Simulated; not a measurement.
# BeSO: from a guess to a relaxed structure, part 2 of 4

Where does this trial cell of BeSO go when cell and atoms are let free?

DFT PBE, scalar-relativistic, plane waves, PAW. The steps go on from the part before.

**4. A loose first relaxation**

File input.yaml:

```yaml
crystal:
  lattice:
    - [3.31001628, 0.0, 0.0]
    - [0.0, 3.33278374, 0.0]
    - [0.0, 0.0, 3.35830561]
  atoms:
    - { symbol: Be, position: [0.5, 0.5, 0.0] }
    - { symbol: S, position: [0.0, 0.0, 0.0] }
    - { symbol: O, position: [0.5, 0.5, 0.5], spin: 1.0 }
basis:
  ecutwfc: 420
kpoints:
  mp_grid: { grid: [6, 6, 6] }
hamiltonian:
  xc: pbe
scf:
  occupations: { method: gaussian, width: 0.1 }
  lower_state_search: "off"
output:
  forces: true
  stress: true
  eigenvalues: true
  populations: true
magnetization:
  spin_polarized: true
relax:
  adjacent_minimum: "off"
  f_tol: 0.04
  max_steps: 70
  cell: { stress_tol: 0.4 }
```

On the command line:

```bash
dft run input.yaml --threads 1 --pin off --max-ram 2560MiB --backend cpu --events-out ev --progress --plain --runs-dir out
```

What it wrote:

```text
Warning: RAYON_NUM_THREADS=1 ignored (pool sized by the plan → 1); use --threads N
Engine: dft, aarch64-unknown-linux-gnu
Pseudopotentials: kind: paw
Pseudopotential: Be, paw, valence charge 2, recommended cutoff 420 eV (normal), Be.paw
Pseudopotential: S, paw, valence charge 6, recommended cutoff 420 eV (normal), S.paw
Pseudopotential: O, paw, valence charge 6, recommended cutoff 420 eV (normal), O.paw
Functional definition: PBE
  parameter kappa = 0.804
  parameter beta = 0.06672455060314922
  exchange = pbe_x(kappa = kappa, mu = beta*pi^2/3)
  correlation = pbe_c(beta = beta)
Crystal: 3 atoms, lattice volume = 37.047 Å³
Basis set: ecut = 420 eV, 739 PW (Γ), exchange–correlation on 48×48×48 points (8 copies of the dense FFT grid, shifted against one another)
Bands: 12, of which v1, the nominal top of the filled ones, is band 7 counted from 1 (6 counted from 0)
Symmetry: 8 space group operations
Space group: Pmmm (ITA 47), of the structure as read, at distance tolerance 3.3e-5 Å
Magnetic group: BNS 47.249 (UNI 347), of the structure as read, at distance tolerance 3.3e-5 Å
k-points: 64 of 216
Non-local potential: Be, projectors of the file, l = 0: 2, l = 1: 2, l = 2: 1
Non-local potential: S, projectors of the file, l = 0: 2, l = 1: 2, l = 2: 2
Non-local potential: O, projectors of the file, l = 0: 2, l = 1: 2, l = 2: 1
PAW form: soft (Blöchl's): semilocal exchange-correlation on the pseudo side does not see the compensation charge
PAW one-centre angular grid: Be, 110 points (default); XC on 64 Gauss nodes
PAW one-centre angular grid: S, 110 points (default); XC on 64 Gauss nodes
PAW one-centre angular grid: O, 110 points (default); XC on 64 Gauss nodes
Initial density: superposition of atomic densities (chi_scale 0.1, normalization cell, long waves kept (reshape's long-wave potential 0.04 eV rms))
Starting moments: Σ|m| = 1 μB on 1 of 3 sites
Initial wavefunctions: pseudopotential atomic-orbital guess
Functional: x = pbe(κ = 0.804, μ = 0.2195149727645171), c = pbe(β = 0.06672455060314922)
SCF iter   1: F=—  HF=-1560.866464 eV  |F-HF|=—  |Δ(HF+E_count)|=         —  Δρ=3.67e-2 (↑2.60e-2 ↓3.67e-2)  dr2=6.04e-1  dr2_m=1.77e-1  M=0.672 μB ∫|m|=0.716 μB  β_m=0.30  ethr=3.10e-3  ⟨swp⟩=5.1  Hψ=9606  notcnv=0
preconditioner: auto → none  [metal: Δε(μ)=0.017 eV  Ē_g=13.478 eV  σ=0.100 eV  W_gap=0.10  n_scr=6 (ndim 8)  ℏωp=22.8 eV  f_vac=0.000  D(μ)=2.15/eV (n_scr^D=18)  sad-step TF]
SCF iter   2: F=—  HF=-1560.844359 eV  |F-HF|=—  |Δ(HF+E_count)|=   2.21e-2  Δρ=2.48e-2 (↑2.11e-2 ↓2.48e-2)  dr2=2.96e-1  dr2_m=9.58e-2  M=0.681 μB ∫|m|=0.720 μB  β_m=0.30  ethr=3.10e-3  ⟨swp⟩=1.0  Hψ=2561  notcnv=0  defer=1
SCF iter   3: F=—  HF=-1560.811627 eV  |F-HF|=—  |Δ(HF+E_count)|=   3.27e-2  Δρ=2.01e-2 (↑9.11e-3 ↓2.01e-2)  dr2=1.04e-1  dr2_m=6.79e-2  M=0.679 μB ∫|m|=0.713 μB  β_m=0.30  ethr=2.11e-3  ⟨swp⟩=2.9  Hψ=2698  notcnv=0  defer=9
SCF iter   4: F=—  HF=-1560.816808 eV  |F-HF|=—  |Δ(HF+E_count)|=   5.18e-3  Δρ=1.13e-2 (↑1.13e-2 ↓8.88e-3)  dr2=9.43e-3  dr2_m=3.11e-2  M=0.737 μB ∫|m|=0.765 μB  β_m=0.30  ethr=7.40e-4  ⟨swp⟩=2.0  Hψ=2559  notcnv=0  defer=22
SCF iter   5: F=—  HF=-1560.827051 eV  |F-HF|=—  |Δ(HF+E_count)|=   1.02e-2  Δρ=9.42e-3 (↑6.84e-3 ↓9.42e-3)  dr2=5.60e-3  dr2_m=2.21e-2  M=0.729 μB ∫|m|=0.757 μB  β_m=0.30  ethr=6.74e-5  ⟨swp⟩=2.3  Hψ=2551  notcnv=0  defer=31
SCF iter   6: F=—  HF=-1560.832595 eV  |F-HF|=—  |Δ(HF+E_count)|=   5.54e-3  Δρ=6.21e-3 (↑6.21e-3 ↓6.19e-3)  dr2=8.08e-5  dr2_m=1.30e-2  M=0.746 μB ∫|m|=0.772 μB  β_m=0.30  ethr=4.00e-5  ⟨swp⟩=1.7  Hψ=1801  notcnv=0  defer=31
SCF iter   7: F=—  HF=-1560.836405 eV  |F-HF|=—  |Δ(HF+E_count)|=   3.81e-3  Δρ=5.05e-3 (↑5.05e-3 ↓4.95e-3)  dr2=6.03e-6  dr2_m=8.49e-3  M=0.755 μB ∫|m|=0.780 μB  β_m=0.30  ethr=5.77e-7  ⟨swp⟩=2.0  Hψ=2433  notcnv=0  defer=41
SCF iter   8: F=—  HF=-1560.838985 eV  |F-HF|=—  |Δ(HF+E_count)|=   2.58e-3  Δρ=4.30e-3 (↑4.00e-3 ↓4.30e-3)  dr2=7.96e-5  dr2_m=5.84e-3  M=0.763 μB ∫|m|=0.788 μB  β_m=0.30  ethr=4.30e-8  ⟨swp⟩=3.2  Hψ=2837  notcnv=0  defer=41
SCF iter   9: F=—  HF=-1560.840811 eV  |F-HF|=—  |Δ(HF+E_count)|=   1.83e-3  Δρ=3.46e-3 (↑3.46e-3 ↓3.33e-3)  dr2=8.97e-6  dr2_m=3.92e-3  M=0.773 μB ∫|m|=0.797 μB  β_m=0.30  ethr=4.30e-8  ⟨swp⟩=2.9  Hψ=2800  notcnv=0  defer=41
Mixer restart at iter 9: flushing history
spin-set hold released at iteration 9 (site moments contracting): the magnetisation degrees of freedom join the quasi-Newton model from the next iteration; the mixer history was flushed
SCF iter  10: F=—  HF=-1560.842149 eV  |F-HF|=—  |Δ(HF+E_count)|=   1.34e-3  Δρ=3.06e-3 (↑2.73e-3 ↓3.06e-3)  dr2=8.62e-5  dr2_m=2.85e-3  M=0.781 μB ∫|m|=0.804 μB  β_m=0.53  ethr=4.30e-8  ⟨swp⟩=2.8  Hψ=2691  notcnv=0  defer=41
SCF iter  11: F=—  HF=-1560.847570 eV  |F-HF|=—  |Δ(HF+E_count)|=   5.42e-3  Δρ=4.00e-3 (↑4.00e-3 ↓2.70e-3)  dr2=1.85e-2  dr2_m=5.95e-4  M=0.822 μB ∫|m|=0.844 μB  β_m=0.19  ethr=4.30e-8  ⟨swp⟩=3.5  Hψ=3481  notcnv=0  defer=41  recentre
SCF iter  12: F=—  HF=-1560.844753 eV  |F-HF|=—  |Δ(HF+E_count)|=   2.82e-3  Δρ=1.78e-3 (↑1.78e-3 ↓1.66e-3)  dr2=1.15e-5  dr2_m=1.00e-3  M=0.808 μB ∫|m|=0.830 μB  β_m=0.62  ethr=4.30e-8  ⟨swp⟩=3.2  Hψ=3683  notcnv=0  defer=40
SCF iter  13: F=—  HF=-1560.847506 eV  |F-HF|=—  |Δ(HF+E_count)|=   2.75e-3  Δρ=9.58e-4 (↑9.58e-4 ↓7.23e-4)  dr2=1.22e-4  dr2_m=2.16e-4  M=0.879 μB ∫|m|=0.900 μB  β_m=0.81  ethr=4.30e-8  ⟨swp⟩=3.6  Hψ=3784  notcnv=0  defer=40
SCF iter  14: F=—  HF=-1560.848530 eV  |F-HF|=—  |Δ(HF+E_count)|=   1.02e-3  Δρ=9.07e-4 (↑6.85e-4 ↓9.07e-4)  dr2=7.29e-5  dr2_m=2.05e-4  M=0.940 μB ∫|m|=0.961 μB  β_m=0.90  ethr=4.30e-8  ⟨swp⟩=3.1  Hψ=3412  notcnv=0  defer=38
SCF iter  15: F=—  HF=-1560.849157 eV  |F-HF|=—  |Δ(HF+E_count)|=   6.26e-4  Δρ=8.69e-4 (↑8.69e-4 ↓6.56e-4)  dr2=1.08e-4  dr2_m=1.78e-4  M=0.991 μB ∫|m|=1.013 μB  β_m=0.33  ethr=4.30e-8  ⟨swp⟩=3.0  Hψ=3224  notcnv=0  defer=38
SCF iter  16: F=—  HF=-1560.849588 eV  |F-HF|=—  |Δ(HF+E_count)|=   4.31e-4  Δρ=4.93e-4 (↑4.93e-4 ↓4.42e-4)  dr2=3.22e-6  dr2_m=7.34e-5  M=1.038 μB ∫|m|=1.060 μB  β_m=0.92  ethr=4.30e-8  ⟨swp⟩=3.3  Hψ=3207  notcnv=0  defer=38
SCF iter  17: F=—  HF=-1560.849880 eV  |F-HF|=—  |Δ(HF+E_count)|=   2.92e-4  Δρ=9.92e-5 (↑9.92e-5 ↓7.33e-5)  dr2=1.05e-6  dr2_m=2.33e-6  M=1.091 μB ∫|m|=1.115 μB  β_m=0.96  ethr=2.30e-8  ⟨swp⟩=3.1  Hψ=3247  notcnv=0  defer=38
SCF iter  18: F=—  HF=-1560.849885 eV  |F-HF|=—  |Δ(HF+E_count)|=   5.01e-6  Δρ=3.03e-5 (↑1.70e-5 ↓3.03e-5)  dr2=4.19e-7  dr2_m=9.96e-8  M=1.096 μB ∫|m|=1.120 μB  β_m=0.84  ethr=7.52e-9  ⟨swp⟩=2.3  Hψ=2558  notcnv=0  defer=38
iter 19 did not close the SCF: its close was put off for a magnetic moment that had not settled (scf_convergence_deferred on its scf_iter line)
SCF iter  19: F=-1560.849885 eV  HF=-1560.849885 eV  |F-HF|=4.70e-8  |Δ(HF+E_count)|=   1.57e-8  Δρ=1.69e-5 (↑1.42e-5 ↓1.69e-5)  dr2=3.33e-8  dr2_m=7.40e-8  M=1.099 μB ∫|m|=1.124 μB  β_m=0.88  ethr=7.14e-10  ⟨swp⟩=4.9  Hψ=7969  notcnv=0
iter 20 did not close the SCF: its close was put off for a magnetic moment that had not settled (scf_convergence_deferred on its scf_iter line)
SCF iter  20: F=-1560.849885 eV  HF=-1560.849885 eV  |F-HF|=1.54e-8  |Δ(HF+E_count)|=   1.57e-7  Δρ=1.04e-5 (↑9.22e-6 ↓1.04e-5)  dr2=1.12e-8  dr2_m=3.10e-8  M=1.097 μB ∫|m|=1.121 μB  β_m=0.80  ethr=2.38e-10  ⟨swp⟩=2.3  Hψ=6242  notcnv=0
iter 21 did not close the SCF: its close was put off for a magnetic moment that had not settled (scf_convergence_deferred on its scf_iter line)
SCF iter  21: F=-1560.849885 eV  HF=-1560.849885 eV  |F-HF|=2.13e-9  |Δ(HF+E_count)|=   9.19e-8  Δρ=4.10e-6 (↑2.84e-6 ↓4.10e-6)  dr2=5.04e-9  dr2_m=3.06e-9  M=1.097 μB ∫|m|=1.122 μB  β_m=0.71  ethr=8.00e-11  ⟨swp⟩=1.8  Hψ=5118  notcnv=0
SCF iter  22: F=-1560.849885 eV  HF=-1560.849885 eV  |F-HF|=2.67e-9  |Δ(HF+E_count)|=   8.23e-9  Δρ=1.63e-6 (↑1.18e-6 ↓1.63e-6)  dr2=3.08e-9  dr2_m=1.83e-10  M=1.098 μB ∫|m|=1.122 μB  ethr=3.60e-11  ⟨swp⟩=1.5  Hψ=4845  notcnv=0
SCF 1 converged in 22 iterations: F = -1560.849885 eV  dr2 = 3.08e-9
relax step   1: F+E_penalty+E_count = -1560.84988486 eV  Δ(F+E_penalty+E_count) = +0.000e0 eV  max|allowed force component| = 8.415e-30 eV/Å  Δτ_max = 0.0000 Å  P = -6.454 GPa  Ω = 37.047 Å³  (22 SCF iters, dr2 threshold 1.00e-7 eV, accepted)
[... from here on, the SCF cycles and remarks between the steps are left out, and one step in 2 is shown ...]
relax step   2: F+E_penalty+E_count = -1561.09915644 eV  Δ(F+E_penalty+E_count) = -2.493e-1 eV  max|allowed force component| = 7.889e-30 eV/Å  Δτ_max = 0.0000 Å  P = -4.661 GPa  Ω = 36.591 Å³  energy of the carried Pulay correction = +1.091e-3 eV  (15 SCF iters, dr2 threshold 3.00e-7 eV, accepted)
relax step   4: F+E_penalty+E_count = -1561.53132027 eV  Δ(F+E_penalty+E_count) = -1.852e-1 eV  max|allowed force component| = 1.630e-29 eV/Å  Δτ_max = 0.0000 Å  P = +1.120 GPa  Ω = 37.738 Å³  energy of the carried Pulay correction = -1.112e-3 eV  (10 SCF iters, dr2 threshold 3.00e-7 eV, accepted)
relax step   6: F+E_penalty+E_count = -1561.57904039 eV  Δ(F+E_penalty+E_count) = -2.316e-4 eV  max|allowed force component| = 8.415e-30 eV/Å  Δτ_max = 0.0000 Å  P = -1.019 GPa  Ω = 41.291 Å³  energy of the carried Pulay correction = -8.157e-3 eV  (9 SCF iters, dr2 threshold 3.00e-7 eV, accepted)
relax step   8: F+E_penalty+E_count = -1561.66172541 eV  Δ(F+E_penalty+E_count) = -8.054e-2 eV  max|allowed force component| = 2.104e-30 eV/Å  Δτ_max = 0.0000 Å  P = +2.179 GPa  Ω = 41.076 Å³  stress off target by 3.40e0 GPa  SCF on the basis re-selected at this cell (its energy is not comparable with the rows above)  (9 SCF iters)
relax step  10: F+E_penalty+E_count = -1561.72231640 eV  Δ(F+E_penalty+E_count) = -1.323e-2 eV  max|allowed force component| = 4.273e-30 eV/Å  Δτ_max = 0.0000 Å  P = +0.597 GPa  Ω = 47.098 Å³  energy of the carried Pulay correction = -1.903e-2 eV  (8 SCF iters, dr2 threshold 3.00e-7 eV, accepted)
relax step  12: F+E_penalty+E_count = -1561.75909076 eV  Δ(F+E_penalty+E_count) = -3.853e-2 eV  max|allowed force component| = 1.315e-30 eV/Å  Δτ_max = 0.0000 Å  P = +0.664 GPa  Ω = 47.821 Å³  stress off target by 1.12e0 GPa  SCF on the basis re-selected at this cell (its energy is not comparable with the rows above)  (7 SCF iters)
relax step  14: F+E_penalty+E_count = -1561.78871432 eV  Δ(F+E_penalty+E_count) = -1.337e-2 eV  max|allowed force component| = 1.709e-29 eV/Å  Δτ_max = 0.0000 Å  P = +0.725 GPa  Ω = 54.088 Å³  energy of the carried Pulay correction = -1.615e-2 eV  (7 SCF iters, dr2 threshold 3.00e-7 eV, accepted)
relax step  16: F+E_penalty+E_count = -1561.78789665 eV  Δ(F+E_penalty+E_count) = -2.633e-3 eV  max|allowed force component| = 4.470e-30 eV/Å  Δτ_max = 0.0000 Å  P = -0.203 GPa  Ω = 57.229 Å³  energy of the carried Pulay correction = -2.595e-2 eV  (7 SCF iters, dr2 threshold 3.00e-7 eV, accepted)
relax step  18: F+E_penalty+E_count = -1561.84050497 eV  Δ(F+E_penalty+E_count) = -5.185e-2 eV  max|allowed force component| = 2.432e-30 eV/Å  Δτ_max = 0.0000 Å  P = +0.910 GPa  Ω = 57.010 Å³  stress off target by 1.30e0 GPa  SCF on the basis re-selected at this cell (its energy is not comparable with the rows above)  (6 SCF iters)
relax step  20: F+E_penalty+E_count = -1561.86344121 eV  Δ(F+E_penalty+E_count) = -6.743e-3 eV  max|allowed force component| = 2.367e-30 eV/Å  Δτ_max = 0.0000 Å  P = +0.173 GPa  Ω = 63.908 Å³  energy of the carried Pulay correction = -8.601e-3 eV  (8 SCF iters, dr2 threshold 3.00e-7 eV, accepted)
relax step  22: F+E_penalty+E_count = -1561.88940126 eV  Δ(F+E_penalty+E_count) = -5.846e-3 eV  max|allowed force component| = 1.841e-30 eV/Å  Δτ_max = 0.0000 Å  P = +0.322 GPa  Ω = 67.632 Å³  energy of the carried Pulay correction = -5.487e-3 eV  (8 SCF iters, dr2 threshold 3.00e-7 eV, accepted)
relax step  24: F+E_penalty+E_count = -1561.90283223 eV  Δ(F+E_penalty+E_count) = -1.802e-2 eV  max|allowed force component| = 2.038e-30 eV/Å  Δτ_max = 0.0000 Å  P = +0.154 GPa  Ω = 71.306 Å³  stress off target by 2.22e-1 GPa  SCF on the basis re-selected at this cell (its energy is not comparable with the rows above)  (6 SCF iters)
[... 1 line left out ...]
SCF converged after 6 iterations
Magnetization: 1.0000 μB (7.5000 up, 6.5000 down)
Absolute magnetization: 1.0131 μB (∫|ρ↑−ρ↓|, with the PAW one-centre terms)
Spin contamination: 0.0021 ħ² per cell (⟨S²⟩ above its minimum at these occupations)
Per-site moments (μB) at R_I (Å): [(-0.00021259174213544645, 0.5672727185841386), (0.7340721918949841, 1.1345454371682775), (0.02847139295571561, 0.5672727185841386)]
Free energy (F): -1561.902832 eV
Harris-Foulkes:  -1561.902832 eV  (|F-HF|=3.74e-10)
Internal energy: -1561.902771 eV  (E = F + TS)
E sigma→0 (E₀):  -1561.902802 eV
Entropy (-TS):   -0.000061 eV (-0.020 meV/atom)
Fermi energy:    -0.936352 eV
--- Per-component energies (eV) ---
  E_band       = -88.184330
  E_kinetic    = 298.037777
  E_local      = -796.980658  (includes V_loc(G=0)·N_el)
  E_nonlocal   = 83.655867
  E_hartree    = 283.410455
  E_xc         = -186.346022
  E_vxc        = -196.252671  (∫ρ·V_xc dr)
  E_paw        = -819.058556  (= ΣΔE_a)
  E_vpaw       = -43.467807  (= ΣTr[D̂ρ^β])
  E_aug_tail   = 0.002538  (compensation charges beyond the density's cutoff)
  E_ewald      = -424.624172
  E_smearing   = -0.000061  (= −TS)
  E_closure    = 0.000000  (closes the sum)
  Σ components = -1561.902832   (vs F -1561.902832, Δ=0.00e0)
--- Forces (eV/Å), atoms counted from 1 ---
  atom   1  Be    -0.00000000     0.00000000     0.00000000
  atom   2  S      0.00000000     0.00000000     0.00000000
  atom   3  O     -0.00000000     0.00000000     0.00000000
  max |Σ_I F_I| component: 3.35e-30 eV/Å
--- Stress (GPa, compression-positive) ---
        0.222034       0.000000       0.000000
        0.000000       0.220601      -0.000000
        0.000000      -0.000000       0.019402
  P = ⅓ Tr σ = 0.1540 GPa (1.540 kbar)
--- Band table (eV; the first three rows and the last of 128) ---
  k-point 0 ↑: bands = ["-17.4362", "-13.3680", "-5.3575", "-3.4602", "-3.4176", "-2.2660", "-2.2505", "2.0686", "3.7353", "5.9077", "8.4810", "10.0292"]
  k-point 1 ↑: bands = ["-17.5332", "-13.0011", "-5.2162", "-3.1167", "-3.0772", "-2.0072", "-1.9940", "-0.1205", "4.3513", "6.4313", "8.9572", "9.5098"]
  k-point 2 ↑: bands = ["-17.7207", "-12.0718", "-4.9353", "-3.2536", "-2.2484", "-2.2200", "-1.4502", "-1.4471", "6.0470", "7.9549", "8.0633", "8.1013"]
  k-point 63 ↓: bands = ["-17.7458", "-10.3891", "-4.7610", "-4.4364", "-1.5559", "-1.5516", "-0.2473", "-0.2357", "6.9347", "6.9804", "7.4829", "7.5351"]
--- Relaxed structure (19 steps of the walk, 19 accepted, 5 SCFs on fresh bases) ---
  F+E_penalty+E_count = -1561.90283223 eV   max|allowed force component| = 2.038e-30 eV/Å   (the final SCF, on the basis selected at the relaxed cell)
  cell:  # Å, volume = 71.3057 Å³
    - [5.040744856892373, -4.453221773634336e-32, -1.668464196455591e-32]
    - [-4.48385260442963e-32, 5.143175322229416, 6.700856030950115e-17]
    - [-1.6928051698407215e-32, 6.752170004448623e-17, 2.750413181014006]
  atoms:
    - { symbol: Be, position: [0.5, 0.5000000000000001, 1.5407439555097887e-33] }
    - { symbol: S, position: [-7.969173261121282e-36, -2.2752946695015067e-35, -7.418412301374843e-68] }
    - { symbol: O, position: [0.5, 0.5000000000000001, 0.5000000000000001] }
--- Löwdin populations: 3 sites ---
  site symbol       q [e]    m [muB]
     0     Be      0.3492    -0.0022
     1      S      5.9968     0.9608
     2      O      7.4209     0.0432
  spilling = 0.016656 (of n_electrons = 14.000000)
```

Run time: 2.1 min. Hardware: 1 thread of Arm Neoverse V2, shared host; peak memory 0.42 GiB.

Step by step:

```csv
step,E - E(step 1) (eV/cell),largest force component (eV/Å),pressure (GPa),volume (Å³)
1,0.0000,0.0000,-6.45,37.05
2,-0.2493,0.0000,-4.66,36.59
3,-0.4963,0.0000,0.70,35.71
4,-0.6814,0.0000,1.12,37.74
5,-0.7289,0.0000,1.69,39.98
6,-0.7292,0.0000,-1.02,41.29
7,-0.7313,0.0000,0.00,41.08
8,-0.8118,0.0000,2.18,41.08
9,-0.8592,0.0000,2.16,43.68
10,-0.8724,0.0000,0.60,47.10
11,-0.8707,0.0000,-0.07,47.82
12,-0.9092,0.0000,0.66,47.82
13,-0.9255,0.0000,0.79,50.61
14,-0.9388,0.0000,0.72,54.09
15,-0.9354,0.0000,0.06,57.75
16,-0.9380,0.0000,-0.20,57.23
17,-0.9388,0.0000,0.00,57.01
18,-0.9906,0.0000,0.91,57.01
19,-1.0068,0.0000,0.60,59.90
20,-1.0136,0.0000,0.17,63.91
21,-1.0337,0.0000,0.65,63.91
22,-1.0395,0.0000,0.32,67.63
23,-1.0349,0.0000,0.00,71.31
24,-1.0529,0.0000,0.15,71.31
```

Step 1 is the start. Steps 8, 12, 18, 21, 24 each repeat the geometry before them on a plane-wave basis chosen anew, so the energy can jump there without any move. The walk judges its steps with a correction for the finite basis (Pulay term) that this column leaves out, so accepted steps can climb here and lower ones be refused.

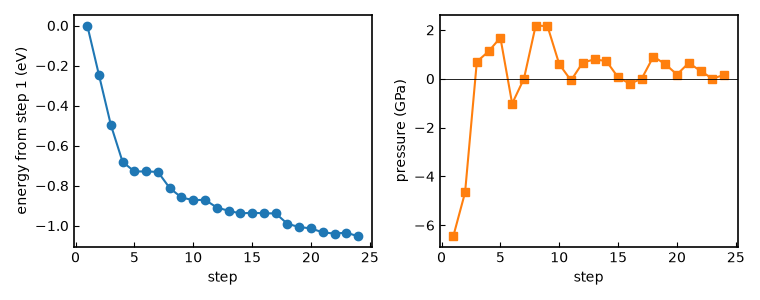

Energy and pressure along the relaxation.

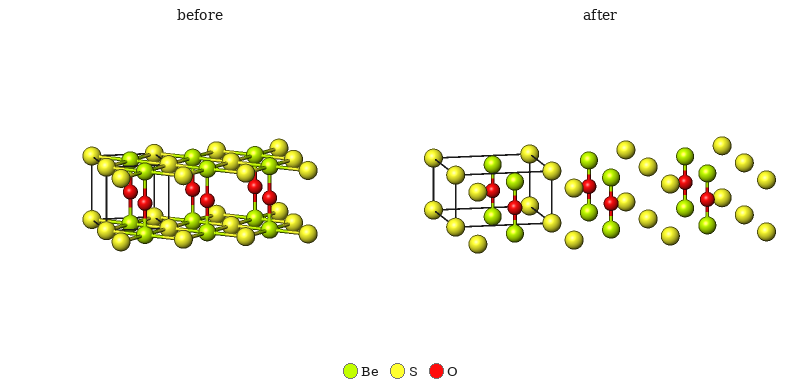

The structure before (left) and after (right) the relaxation, drawn at the same scale.

|  | before | after | change |
| --- | --- | --- | --- |
| a (Å) | 3.310 | 5.041 | +52.3 % |
| b (Å) | 3.333 | 5.143 | +54.3 % |
| c (Å) | 3.358 | 2.750 | -18.1 % |
| volume (Å³/atom) | 12.35 | 23.77 | +92.5 % |
| shortest distance (Å) | 1.679 | 1.375 | -18.1 % |
| space group (0.01 Å) | Pmmm | Pmmm | same |

The end holds layers, chains or molecules that no bond joins, and this functional has no dispersion term, so the space between them comes out too large.

The run keeps the 8 symmetry operations of the start, so it could not have lowered the symmetry.

Per atom:

| atom | moment in the atom's sphere (μB) | Löwdin electrons |
| --- | --- | --- |
| Be1 | 0.00 | 0.35 |
| S2 | 0.73 | 6.00 |
| O3 | 0.03 | 7.42 |

The Löwdin counts miss 0.23 of the 14 electrons, which the atomic orbitals do not span, so they are no charges.

(Continued in part 3 of 4.)
